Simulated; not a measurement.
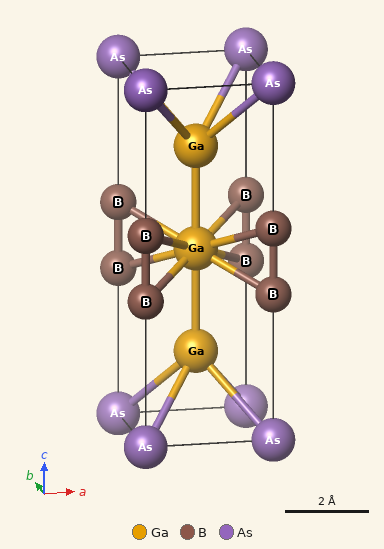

Structure drawing (ball-and-stick), viewed slightly off an axis. The parallelepiped is the conventional unit cell. Cell: a = 3.16 Å, b = 3.16 Å, c = 8.95 Å, α = 90.00°, β = 90.00°, γ = 90.00°.

The structure was taken from a structure type filled with these elements by a generator (whether the compound takes this form wasn't checked). Earlier steps of the study, as a rule a relaxation of our own, may have changed the cell and positions, so they can lie some per cent off the listed ones. It went into a calculation with the program.

**Notes on the structure:**

The structure is one of Ga3B2As. The symmetry is that of P4/mmm (No. 123), on a primitive tetragonal lattice. Cell content 3 Ga, 2 B, 1 As; Z = 1. Coordination numbers (contacts within bonding distance): Ga 5 to 10 (mean 6.7), B 5 and As 8.

Level of theory and settings: DFT PBE, scalar-relativistic, plane waves, PAW, a kinetic-energy cutoff of 420 eV, k-point mesh 12×12×6, Gaussian smearing of 0.1 eV, no spin polarisation.

**Is it conducting or gapped at this level?**

A metal: bands cross the Fermi level.

**What are the atomic charges by Bader's partition?**

Ga +0.39 to +0.63 e; B -0.54 e; As -0.31 e.

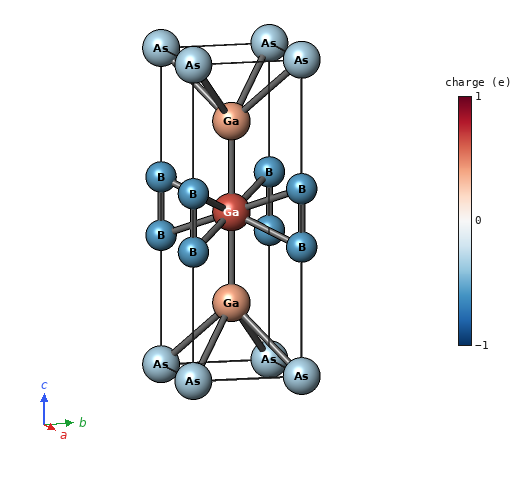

The atoms coloured by those charges. The run's cell of 6 atoms is drawn.

**Is the geometry at rest?**

Yes. All forces vanish to within 0.01 eV/Å. The pressure is 0.0 GPa, close to zero.

The PBE single point behind this (6 atoms in its input) took 98 s (wall time) on one thread of Intel Xeon at 2.7 GHz, with a peak memory of 0.74 GiB. The command was `dft run input.yaml --threads 1 --pin off --max-ram 2560MiB --backend cpu --events-out ev --progress --plain --runs-dir out`. The host was shared with other jobs. The program was a development build.
